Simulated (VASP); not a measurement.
# TlInTe₂: zone-centre modes as displacements

TlInTe₂, tetragonal, space group I4/mcm (No. 140), a = 8.409 Å and c = 7.133 Å. The arrows show how the atoms move in two of the vibrations at the zone centre; half a period later all arrows turn round. Modes computed with PBEsol in VASP (4 × 4 × 4 k-points), at the computed lattice constants.

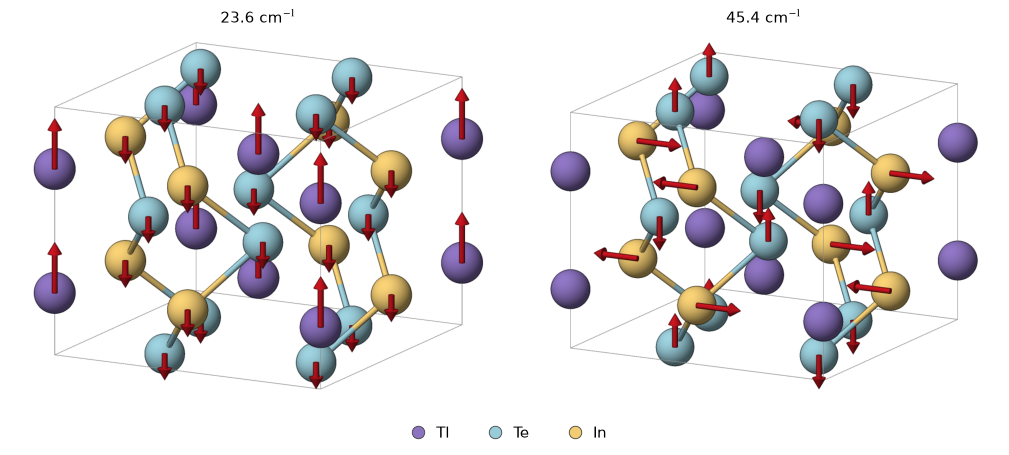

- The mode at 23.6 cm⁻¹: Tl has 67 % of the kinetic energy.
- The mode at 45.4 cm⁻¹ is twofold, so the motion can also point elsewhere; in it Te has 52 % of the kinetic energy.

Cost of the run (VASP, finite displacements, PBEsol, TlInTe2, 8 atoms, k-mesh 4×4×4, cutoff 450 eV): 7.1 min of wall time on 8 MPI ranks of Intel Xeon Platinum 8124M at 3.00GHz (Skylake/Cascade Lake), shared host.
